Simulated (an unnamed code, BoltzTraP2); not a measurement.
# Carriers in CaGaSiH

Wanted: the gap, valleys, effective masses and constant-relaxation-time transport of CaGaSiH.

Main program and level: unnamed code; DFT PBEsol, scalar-relativistic, plane waves, PAW.

### Step 1. The structure

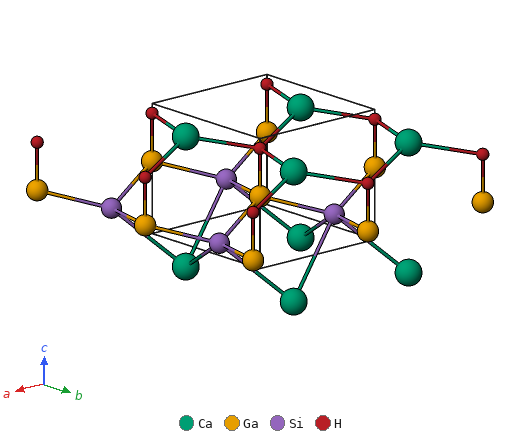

The cell as given, from a free direction (calcium teal, gallium orange, silicon purple, hydrogen red). 2×2×1 cells are drawn. Some periodic images of atoms are drawn too.

### Step 2. A first look on a coarse mesh

A coarse mesh with broad smearing shows cheaply whether there is a gap and how far the cell is from rest. The later settings follow from it.

input.yaml

```yaml
crystal:
  lattice:
    - [4.0911, 0.0, 0.0]
    - [-2.04555, 3.542997, 0.0]
    - [0.0, 0.0, 4.7628]
  atoms:
    - { symbol: Ca, position: [0.333333, 0.666667, 0.0] }
    - { symbol: Ga, position: [0.0, 0.0, 0.5568] }
    - { symbol: Si, position: [0.666667, 0.333333, 0.4337] }
    - { symbol: H, position: [0.0, 0.0, 0.925] }
kpoints:
  mp_grid: { grid: [6, 6, 4] }
hamiltonian:
  xc: pbesol
scf:
  occupations: { method: gaussian, width: 0.05 }
output:
  forces: true
  stress: true
  eigenvalues: true
```

On the command line:

```console
$ dft run input.yaml --threads 2 --pin off --max-ram 5120MiB --backend cpu --events-out ev --progress --plain --runs-dir out
```

Numbers of over 12 decimals in the logs are rounded to 6 here.

Log:

```text
Warning: the atoms were moved onto the symmetric positions of the space group found under crystal.symmetry.tolerance 1.0e-5 (fractional; no operation is sought that the atoms, as they stand in a round, miss by more than twice it, and no atom is moved by as much as it), and the run uses the moved positions. Before a round's move an operation carried an atom to 4.09e-6 Å from where it should land, the largest such dist [...]
Engine: dft, aarch64-unknown-linux-gnu
Pseudopotentials: kind: paw
Pseudopotential: Ca, paw, valence charge 10, recommended cutoff 420 eV (normal), Ca.paw
Pseudopotential: Ga, paw, valence charge 13, recommended cutoff 420 eV (normal), Ga.paw
Pseudopotential: Si, paw, valence charge 4, recommended cutoff 420 eV (normal), Si.paw
Pseudopotential: H, paw, valence charge 1, recommended cutoff 420 eV (normal), H.paw
Functional definition: PBEsol
  exchange = pbesol_x
  correlation = pbesol_c
Crystal: 4 atoms, lattice volume = 69.036 Å³
Basis set: ecut = 420 eV, 1347 PW (Γ), exchange–correlation on 60×60×64 points (8 copies of the dense FFT grid, shifted against one another)
Bands: 18, of which v1, the nominal top of the filled ones, is band 14 counted from 1 (13 counted from 0)
Symmetry: 6 space group operations
Space group: P3m1 (ITA 156), of the structure as read, at distance tolerance 4.1e-5 Å
k-points: 24 of 144 (time reversal used)
Non-local potential: Ca, projectors of the file, l = 0: 3, l = 1: 2, l = 2: 2
Non-local potential: Ga, projectors of the file, l = 0: 2, l = 1: 2, l = 2: 3, l = 3: 1
Non-local potential: Si, projectors of the file, l = 0: 2, l = 1: 2, l = 2: 2
Non-local potential: H, projectors of the file, l = 0: 2, l = 1: 1
PAW form: soft (Blöchl's): semilocal exchange-correlation on the pseudo side does not see the compensation charge
PAW frozen core: Ca, regenerated for the run's functional, and the local potential with it (the file was generated under x = pbe(κ = 0.804, μ = 0.219515), c = pbe(β = 0.066725))
PAW frozen core: Ga, regenerated for the run's functional, and the local potential with it (the file was generated under x = pbe(κ = 0.804, μ = 0.219515), c = pbe(β = 0.066725))
PAW frozen core: Si, regenerated for the run's functional, and the local potential with it (the file was generated under x = pbe(κ = 0.804, μ = 0.219515), c = pbe(β = 0.066725))
PAW one-centre angular grid: Ca, 110 points (default); XC on 64 Gauss nodes
PAW one-centre angular grid: Ga, 590 points (default); XC on 64 Gauss nodes
PAW one-centre angular grid: Si, 110 points (default); XC on 64 Gauss nodes
PAW one-centre angular grid: H, 110 points (default); XC on 64 Gauss nodes
Initial density: superposition of atomic densities (neutral atoms: chi_scale 0, normalization atom), corrected by the library's trained network
Initial wavefunctions: pseudopotential atomic-orbital guess
Functional: x = pbesol(κ = 0.804, μ = 0.123457), c = pbesol(β = 0.046)
SCF iter   1: F=—  HF=-6175.728741 eV  |F-HF|=—  |Δ(HF+E_count)|=         —  Δρ=5.52e-3  dr2=2.19e-2  ethr=1.77e-3  ⟨swp⟩=7.0  Hψ=2513  notcnv=0
preconditioner: auto → Resta (q_TF=auto, 2.347 Å⁻¹)  ε∞=3.3  [insulator: Δε(μ)=0.083 eV  Ē_g=15.102 eV  σ=0.050 eV  W_gap=0.73  n_scr=20 (ndim 8)  ℏωp=22.8 eV  f_vac=0.000  D(μ)=0.26/eV (n_scr^D=0)  ε∞_Penn≈3.3]
SCF iter   2: F=—  HF=-6175.723657 eV  |F-HF|=—  |Δ(HF+E_count)|=   5.08e-3  Δρ=2.69e-3  dr2=5.79e-3  ethr=7.83e-5  ⟨swp⟩=2.2  Hψ=694  notcnv=0
SCF iter   3: F=—  HF=-6175.722248 eV  |F-HF|=—  |Δ(HF+E_count)|=   1.41e-3  Δρ=4.83e-4  dr2=1.80e-4  ethr=2.07e-5  ⟨swp⟩=2.0  Hψ=552  notcnv=0
SCF iter   4: F=—  HF=-6175.722218 eV  |F-HF|=—  |Δ(HF+E_count)|=   3.00e-5  Δρ=2.24e-4  dr2=3.25e-5  ethr=6.44e-7  ⟨swp⟩=2.0  Hψ=679  notcnv=0
SCF iter   5: F=—  HF=-6175.722208 eV  |F-HF|=—  |Δ(HF+E_count)|=   9.87e-6  Δρ=8.49e-5  dr2=6.32e-6  ethr=1.16e-7  ⟨swp⟩=2.0  Hψ=672  notcnv=0
SCF iter   6: F=—  HF=-6175.722207 eV  |F-HF|=—  |Δ(HF+E_count)|=   1.23e-6  Δρ=2.33e-5  dr2=5.62e-7  ethr=2.26e-8  ⟨swp⟩=2.0  Hψ=662  notcnv=0
SCF iter   7: F=-6175.722207 eV  HF=-6175.722207 eV  |F-HF|=2.38e-9  |Δ(HF+E_count)|=   8.56e-8  Δρ=5.58e-6  dr2=2.51e-8  ethr=3.57e-10  ⟨swp⟩=5.0  Hψ=1963  notcnv=0
SCF 1 converged in 7 iterations: F = -6175.722207 eV  dr2 = 2.51e-8
  greatest PAW one-centre occupation: 0.995 electrons in one spin orbital (limit 2), on the Ca atom at site 0 (counted from 0), in its partial waves of l = 0
SCF converged after 7 iterations
Free energy (F): -6175.722207 eV
Harris-Foulkes:  -6175.722207 eV  (|F-HF|=2.38e-9)
Internal energy: -6175.722140 eV  (E = F + TS)
E sigma→0 (E₀):  -6175.722173 eV
Entropy (-TS):   -0.000067 eV (-0.017 meV/atom)
Fermi energy:    8.035755 eV
--- Per-component energies (eV) ---
  E_band       = -190.108871
  E_kinetic    = 446.951881
  E_local      = -2900.954313  (includes V_loc(G=0)·N_el)
  E_nonlocal   = 516.172996
  E_hartree    = 1255.837557
  E_xc         = -268.442934
  E_vxc        = -287.552455  (∫ρ·V_xc dr)
  E_paw        = -3284.019887  (= ΣΔE_a)
  E_vpaw       = -476.401386  (= ΣTr[D̂ρ^β])
  E_aug_tail   = -0.001287  (compensation charges beyond the density's cutoff)
  E_ewald      = -1942.279486
  E_core_change = 1.013333  (= ΣΔE_core)
  E_smearing   = -0.000067  (= −TS)
  E_closure    = 0.000000  (closes the sum)
  Σ components = -6175.722207   (vs F -6175.722207, Δ=0.00e0)
--- Forces (eV/Å), atoms counted from 1 ---
  atom   1  Ca     0.00000000    -0.00000000    -0.02791055
  atom   2  Ga     0.00000000    -0.00000000    -0.02480817
  atom   3  Si     0.00000000     0.00000000     0.03332653
  atom   4  H      0.00000000     0.00000000     0.01937970
  max |Σ_I F_I| component: 1.25e-5 eV/Å
--- Stress (GPa, compression-positive) ---
       -2.283437       0.000000       0.000000
        0.000000      -2.283437      -0.000000
        0.000000      -0.000000      -2.381161
  P = ⅓ Tr σ = -2.3160 GPa (-23.160 kbar)
--- Band table (eV; the first three rows and the last of 24) ---
  k-point 0: bands = [... 10 lower, 3.2118, 5.6357, 7.0940, 7.0940, 8.9461, 10.7779, 10.7779, 11.3637]
  k-point 1: bands = [... 10 lower, 1.9882, 6.8932, 7.3257, 7.3257, 9.2877, 9.8112, 9.8112, 10.8534]
  k-point 2: bands = [... 10 lower, 1.0768, 7.6482, 7.6482, 7.9678, 9.2999, 9.2999, 9.3370, 10.2478]
  k-point 23: bands = [... 10 lower, 0.5202, 3.1355, 4.1415, 5.9582, 9.4177, 11.4607, 11.5207, 11.7701]
```

Run time: 1.4 s. Hardware: 2 threads of Arm Neoverse V2, shared host; peak memory 0.34 GiB.

A gap read on the k-mesh alone can miss the band edges.

This step gave:

* free energy: -6175.7222 eV
* pressure: -2.316 GPa
* energy per atom: -1543.9305 eV
* volume per atom: 17.26 Å³
* VBM k: 0, 0, -0.5
* CBM k: 0, -0.5, 0
* gap on the ground-state mesh: 0.1514 eV
* direct gap on the ground-state mesh: 1.268 eV

The cell starts stretched (-2.3 GPa), and the mesh shows a gap of 0.15 eV.

### Step 3. The cell as tabulated

The cell keeps its given size, so that the results do not carry the functional's error in volume. The ions relax in it.

input.yaml, the sections that differ from step 2:

```yaml
kpoints:
  mp_grid: { grid: [12, 12, 8] }
scf:
  occupations: { method: gaussian, width: 0.01 }
output:
  forces: true
  stress: true
  eigenvalues: true
  populations: true
  write_density: true
  write_potential: true
  elf: true
  volumetric_format: npy
relax:
  adjacent_minimum: "off"
  f_tol: 0.001
  max_steps: 60
# crystal, hamiltonian: as in step 2
```

Log:

```text
[...]
Warning: output.stress: scf.convergence.dr2_threshold = 1e-9 eV (the default of a walk held to its f_tol) is looser than the 4e-10 eV advised for a printed stress (1e-10 eV for each atom of the cell: 4). What an SCF threshold leaves in a stress goes as its square root, and in the free energy as the threshold itself, and one threshold admits the most on a small cell: [figures from the program's tests cut] Every solve  [...]
[...]
Crystal: 4 atoms, lattice volume = 69.036 Å³
Basis set: ecut = 420 eV, 1347 PW (Γ), exchange–correlation on 60×60×64 points (8 copies of the dense FFT grid, shifted against one another)
Bands: 18, of which v1, the nominal top of the filled ones, is band 14 counted from 1 (13 counted from 0)
Symmetry: 6 space group operations
[...]
k-points: 131 of 1152 (time reversal used)
[...]
SCF iter   1: F=—  HF=-6175.743298 eV  |F-HF|=—  |Δ(HF+E_count)|=         —  Δρ=5.72e-3  dr2=2.36e-2  ethr=1.77e-3  ⟨swp⟩=7.6  Hψ=14160  notcnv=0
[...]
SCF iter   7: F=-6175.736316 eV  HF=-6175.736316 eV  |F-HF|=1.59e-9  |Δ(HF+E_count)|=   6.18e-8  Δρ=5.98e-6  dr2=2.76e-8  ethr=3.57e-10  ⟨swp⟩=8.5  Hψ=15079  notcnv=0
SCF 1 converged in 7 iterations: F = -6175.736316 eV  dr2 = 2.76e-8
[...]
relax step   1: F+E_penalty+E_count = -6175.73631617 eV  Δ(F+E_penalty+E_count) = +0.000e0 eV  max|allowed force component| = 3.001e-2 eV/Å  Δτ_max = 0.0000 Å  (7 SCF iters, dr2 threshold 1.00e-7 eV, accepted)
[...]
iter 1 solved again at ethr=1.26e-5 eV; its pass at ethr=3.10e-3 eV (dr2=3.52e-3 eV) is discarded
[...]
SCF iter   6: F=-6175.735799 eV  HF=-6175.735799 eV  |F-HF|=7.59e-9  |Δ(HF+E_count)|=   1.15e-8  Δρ=5.41e-6  dr2=1.21e-8  ethr=2.01e-10  ⟨swp⟩=8.5  Hψ=15771  notcnv=0
SCF 2 converged in 6 iterations: F = -6175.735799 eV  dr2 = 1.21e-8
relax step   2: F+E_penalty+E_count = -6175.73579864 eV  Δ(F+E_penalty+E_count) = +5.175e-4 eV  max|allowed force component| = 6.196e-2 eV/Å  Δτ_max = 0.0255 Å  (6 SCF iters, dr2 threshold 5.63e-8 eV, rejected (line search))
SCF iter   1: F=—  HF=-6175.737022 eV  |F-HF|=—  |Δ(HF+E_count)|=         —  Δρ=8.96e-4  dr2=1.56e-3  ethr=5.75e-5  ⟨swp⟩=4.2  Hψ=6540  notcnv=0
[...]
SCF iter   6: F=-6175.736562 eV  HF=-6175.736562 eV  |F-HF|=2.49e-9  |Δ(HF+E_count)|=   1.05e-8  Δρ=3.17e-6  dr2=4.05e-9  ethr=2.01e-10  ⟨swp⟩=7.5  Hψ=13567  notcnv=0
SCF 3 converged in 6 iterations: F = -6175.736562 eV  dr2 = 4.05e-9
relax step   3: F+E_penalty+E_count = -6175.73656229 eV  Δ(F+E_penalty+E_count) = -2.461e-4 eV  max|allowed force component| = 1.063e-2 eV/Å  Δτ_max = 0.0095 Å  (6 SCF iters, dr2 threshold 5.63e-8 eV, accepted)
[...]
relax step   4: F+E_penalty+E_count = -6175.73657846 eV  Δ(F+E_penalty+E_count) = -1.617e-5 eV  max|allowed force component| = 4.717e-3 eV/Å  Δτ_max = 0.0026 Å  (5 SCF iters, accepted)
[...]
relax step   5: F+E_penalty+E_count = -6175.73658166 eV  Δ(F+E_penalty+E_count) = -3.207e-6 eV  max|allowed force component| = 7.022e-4 eV/Å  Δτ_max = 0.0006 Å  (4 SCF iters, dr2 threshold 2.79e-9 eV, accepted)
[...]
SCF iter   2: F=-6175.736582 eV  HF=-6175.736582 eV  |F-HF|=3.65e-10  |Δ(HF+E_count)|=   4.68e-6  Δρ=7.10e-7  dr2=3.37e-10  ethr=3.57e-12  ⟨swp⟩=5.0  Hψ=13183  notcnv=0
SCF 6 converged in 2 iterations: F = -6175.736582 eV  dr2 = 3.37e-10
relax step   6: F+E_penalty+E_count = -6175.73658167 eV  Δ(F+E_penalty+E_count) = -1.797e-9 eV  max|allowed force component| = 7.067e-4 eV/Å  Δτ_max = 0.0000 Å  (2 SCF iters, accepted)
SCF converged after 2 iterations
Free energy (F): -6175.736582 eV
[...]
Internal energy: -6175.736582 eV  (E = F + TS)
E sigma→0 (E₀):  -6175.736582 eV
Fermi energy:    8.046334 eV
[...]
--- Forces (eV/Å), atoms counted from 1 ---
  atom   1  Ca     0.00000000    -0.00000000     0.00029503
  atom   2  Ga     0.00000000    -0.00000000    -0.00070446
  atom   3  Si     0.00000000     0.00000000     0.00010639
  atom   4  H      0.00000000     0.00000000     0.00031183
  max |Σ_I F_I| component: 8.79e-6 eV/Å
--- Stress (GPa, compression-positive) ---
       -2.334589       0.000000       0.000000
        0.000000      -2.334589      -0.000000
        0.000000      -0.000000      -2.247617
  P = ⅓ Tr σ = -2.3056 GPa (-23.056 kbar)
--- Band table (eV; the first three rows and the last of 131) ---
  k-point 0: bands = [... 10 lower, 3.2207, 5.6438, 7.0866, 7.0866, 8.9310, 10.7814, 10.7814, 11.3598]
  k-point 1: bands = [... 10 lower, 2.7826, 6.0899, 7.1483, 7.1483, 9.0327, 10.3273, 10.3273, 11.3181]
  k-point 2: bands = [... 10 lower, 1.9979, 6.8973, 7.3169, 7.3169, 9.2755, 9.8128, 9.8128, 10.8511]
  k-point 130: bands = [... 10 lower, 0.5122, 3.1378, 4.1308, 5.9638, 9.4265, 11.4683, 11.5392, 11.7723]
--- Relaxed structure (6 steps of the walk, 5 accepted, 0 SCFs on fresh bases) ---
  F+E_penalty+E_count = -6175.73658167 eV   max|allowed force component| = 7.067e-4 eV/Å
  atoms:
    - { symbol: Ca, position: [0.333333, 0.666667, -0.00187994] }
    - { symbol: Ga, position: [0, 0, 0.556423] }
    - { symbol: Si, position: [0.666667, 0.333333, 0.435067] }
    - { symbol: H, position: [0, 0, 0.925890] }
--- Löwdin populations: 4 sites ---
  site symbol       q [e]
     0     Ca      8.2655
     1     Ga     13.5339
     2     Si      4.6175
     3      H      1.2781
  spilling = 0.010896 (of n_electrons = 28.000000)
```

Wall time 38 s (2 threads); peak memory 0.5 GiB.

Relaxation path:

```
step  energy less that of the first step (eV)  largest force component (eV/Å)
   1                                   0.0000                          0.0300
   2                                   0.0005                          0.0620
   3                                  -0.0002                          0.0106
   4                                  -0.0003                          0.0047
   5                                  -0.0003                          0.0007
   6                                  -0.0003                          0.0007
```

Relaxation step 2 was tried and not accepted.

Forces are held to the 6 operations that the run works with; a distortion that breaks them can't arise in this run.

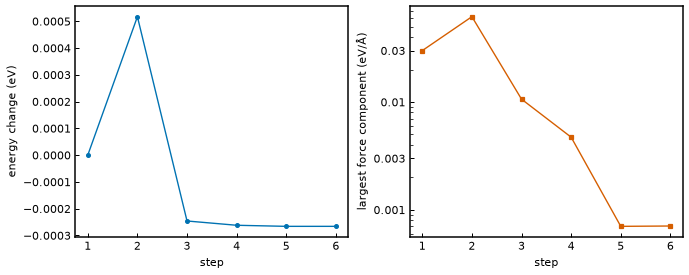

Energy and largest force along the relaxation.

Final coordinates:

```xyz
4
Lattice="4.0911 0.0000 0.0000 -2.0456 3.5430 0.0000 0.0000 0.0000 4.7628" Properties=species:S:1:pos:R:3 pbc="T T T"
Ca    0.0000    2.3620   -0.0090
Ga    0.0000    0.0000    2.6501
Si    2.0456    1.1810    2.0721
H     0.0000    0.0000    4.4098
```

This step gave:

- free energy: -6175.7366 eV
- pressure: -2.306 GPa
- energy per atom: -1543.9341 eV
- gap on the ground-state mesh: 0.1673 eV
- direct gap on the ground-state mesh: 1.292 eV

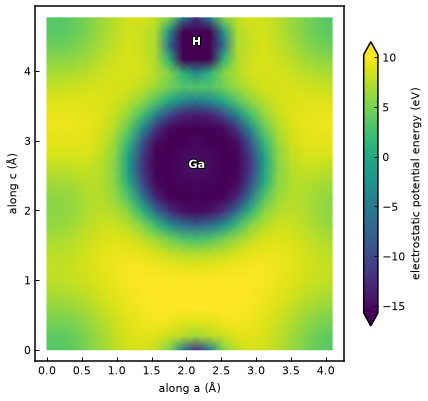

Electrostatic potential energy in the ac plane at fractional y = 0.000, with atoms of Ga and H within 0.2 Å of it. With pseudopotentials it is smooth inside the atoms' cores, unlike the true potential. The map starts off the cell's origin, so that atoms lie inside it.

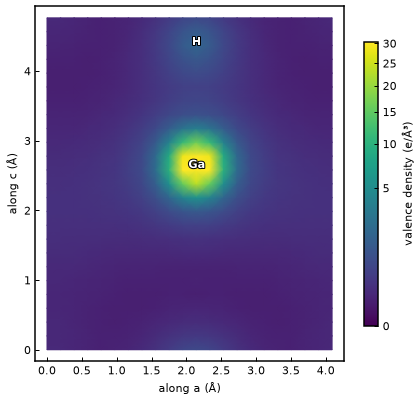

Valence density in the ac plane at fractional y = 0.000, with atoms of Ga and H within 0.2 Å of it. It is the smooth field of the valence electrons, not physical close to the nuclei. The map starts off the cell's origin, so that atoms lie inside it. The colour scale is stretched toward low values.

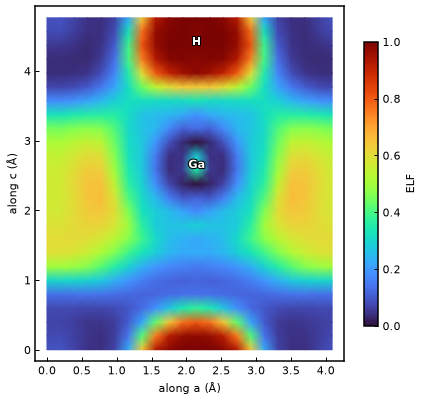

ELF in the ac plane at fractional y = 0.000, with atoms of Ga and H within 0.2 Å of it. It is the smooth field of the valence electrons, not physical close to the nuclei. The map starts off the cell's origin, so that atoms lie inside it.

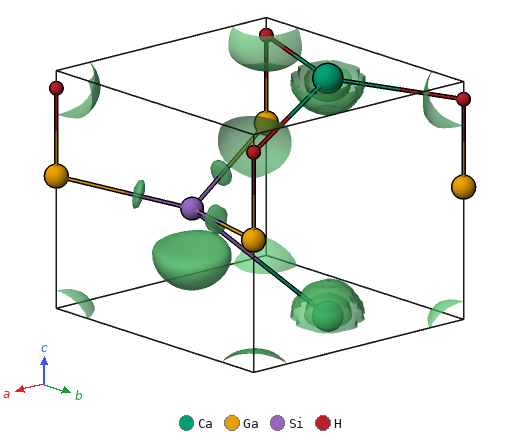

Surface of ELF = 0.85.

### Step 4. Band mesh and path

Transport needs the bands over the whole zone. They are solved at fixed density on 18×18×12 points, with empty bands.

input.yaml

```yaml
crystal:
  lattice:
    - [4.0911002717, 0.0, 0.0]
    - [-2.0455501358, 3.5429967647, 0.0]
    - [0.0, 0.0, 4.7628]
  atoms:
    - { symbol: Ca, position: [0.3333333333, 0.6666666667, -0.001879937] }
    - { symbol: Ga, position: [0.0, 0.0, 0.5564226701] }
    - { symbol: Si, position: [0.6666666667, 0.3333333333, 0.4350671662] }
    - { symbol: H, position: [0.0, 0.0, 0.9258901007] }
kpoints:
  mp_grid: { grid: [12, 12, 8] }
  band_path:
    path:
      - [[0.0, 0.0, 0.0], [0.5, 0.0, 0.0], [0.33333333, 0.33333333, 0.0], [0.0, 0.0, 0.0], [0.0, 0.0, 0.5], [0.5, 0.0, 0.5], [0.33333333, 0.33333333, 0.5], [0.0, 0.0, 0.5]]
      - [[0.5, 0.0, 0.5], [0.5, 0.0, 0.0]]
      - [[0.33333333, 0.33333333, 0.5], [0.33333333, 0.33333333, 0.0]]
    npoints: 8
hamiltonian:
  xc: pbesol
scf:
  occupations: { method: gaussian, width: 0.01 }
  n_extra_bands: 10
output:
  eigenvalues: true
  boltztrap: { nscf_kmesh: [18, 18, 12] }
checkpoint:
  read: start.run
  write: ck
  compress: false
  write_wavefunctions: false
  write_every: 100000
```

Log:

```text
Warning: checkpoint.read: basis.xc_grid differs: saved 2, current 1 (points along each axis for each point of the dense box; where the key is left out runs that use forces, runs that use the stress, dielectric runs by a finite field, finite-displacement phonons, runs of phonons.displacement_patterns under a GGA or a meta-GGA, phonons by method: dfpt, dielectric runs by the response, runs on support functions, runs on [...]
[...]
Crystal: 4 atoms, lattice volume = 69.036 Å³
Basis set: ecut = 420 eV, 1347 PW (Γ)
Bands: 24, of which v1, the nominal top of the filled ones, is band 14 counted from 1 (13 counted from 0)
Symmetry: 6 space group operations
[...]
k-points: 131 of 1152 (time reversal used)
[...]
SCF iter   1: F=—  HF=-6175.736595 eV  |F-HF|=—  |Δ(HF+E_count)|=         —  Δρ=1.17e-6  dr2=6.11e-10  ethr=9.25e-7  ⟨swp⟩=3.1  Hψ=25496  notcnv=0
eigensolver tolerance schedule: the retry pair's looser diagonalisation over-reported the residual by 424236.37 of it (diagonalisation noise at an unbounded share of the residual, at the tolerance the schedule requests for it); recorded, not acted on — ethr = c·dr2/N_el stays at c = 1.0e-1
[...]
SCF iter   2: F=—  HF=-6175.736594 eV  |F-HF|=—  |Δ(HF+E_count)|=   1.07e-6  Δρ=6.33e-7  dr2=3.94e-10  ethr=2.18e-12  ⟨swp⟩=5.4  Hψ=11505  notcnv=0
SCF iter   3: F=-6175.736594 eV  HF=-6175.736594 eV  |F-HF|=5.46e-11  |Δ(HF+E_count)|=  1.03e-10  Δρ=3.56e-7  dr2=1.11e-10  ethr=1.41e-12  ⟨swp⟩=1.0  Hψ=7565  notcnv=0
SCF 1 converged in 3 iterations: F = -6175.736594 eV  dr2 = 1.11e-10
[...]
NSCF: frozen V_eff on 75 k-points
[...]
SCF converged after 3 iterations
Free energy (F): -6175.736594 eV
[...]
Internal energy: -6175.736594 eV  (E = F + TS)
E sigma→0 (E₀):  -6175.736594 eV
Fermi energy:    8.046350 eV
[...]
--- Band table (eV; the first three rows and the last of 131) ---
  k-point 0: bands = [... 10 lower, 3.2207, 5.6438, 7.0866, 7.0866, 8.9310, 10.7814, 10.7814, 11.3598, ... 6 higher]
  k-point 1: bands = [... 10 lower, 2.7826, 6.0899, 7.1483, 7.1483, 9.0327, 10.3273, 10.3273, 11.3181, ... 6 higher]
  k-point 2: bands = [... 10 lower, 1.9979, 6.8973, 7.3169, 7.3169, 9.2755, 9.8129, 9.8129, 10.8511, ... 6 higher]
  k-point 130: bands = [... 10 lower, 0.5122, 3.1378, 4.1308, 5.9638, 9.4265, 11.4683, 11.5392, 11.7723, ... 6 higher]
```

Wall time 25 s (2 threads); peak memory 0.54 GiB; 51 s of CPU time.

Numbers from this step:

| Property | Result |
| --- | --- |
| gap on the ground-state mesh | 0.1672 eV |

Electronic bands along the path, in eV, zero at the Fermi level of the run; v1 is the highest filled band, c1 the lowest empty one:

```
    point     v4     v3     v2     v1    c1    c2    c3    c4
        Γ  -4.83  -2.40  -0.96  -0.96  0.89  2.73  2.73  3.31
        M  -7.38  -3.57  -2.16  -1.21  0.08  1.24  2.17  2.44
        K  -7.61  -4.49  -3.09  -1.07  0.27  2.00  3.15  4.23
        Γ  -4.83  -2.40  -0.96  -0.96  0.89  2.73  2.73  3.31
        A  -6.96  -0.41  -0.41  -0.08  1.26  1.26  1.28  2.20
        L  -6.86  -5.11  -2.36  -2.35  0.95  2.39  3.49  4.12
        H  -7.53  -4.91  -3.92  -2.08  1.38  3.42  3.49  3.73
        A  -6.96  -0.41  -0.41  -0.08  1.26  1.26  1.28  2.20
jump to L  -6.86  -5.11  -2.36  -2.35  0.95  2.39  3.49  4.12
        M  -7.38  -3.57  -2.16  -1.21  0.08  1.24  2.17  2.44
jump to H  -7.53  -4.91  -3.92  -2.08  1.38  3.42  3.49  3.73
        K  -7.61  -4.49  -3.09  -1.07  0.27  2.00  3.15  4.23
```

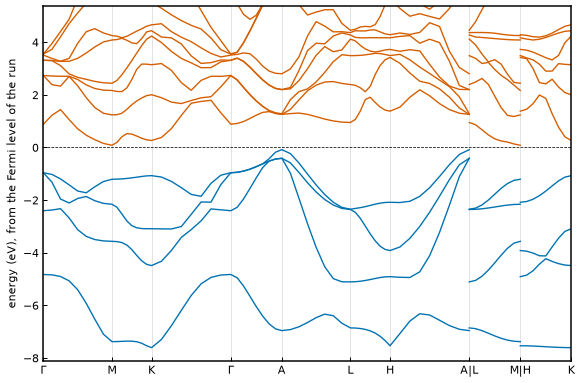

Electronic bands along the path; lines of filled and empty bands in two colours.

On this path the gap is indirect, 0.17 eV, with the valence top at A and the conduction bottom at M. The least direct gap is 1.29 eV.

[end of part 1 of 3]

[Launcher and loader lines and one remark on files are left out of these logs.]

[Logs are printed without paths, hosts, clocks, repeated set-up lines and the standing remarks that a program may print on its own settings, such as how far it seeks lower states.]

[Hosts, paths, dates, database ids (printed as entryN), source tags and the programs' standing remarks are cut or masked in the printed files.]
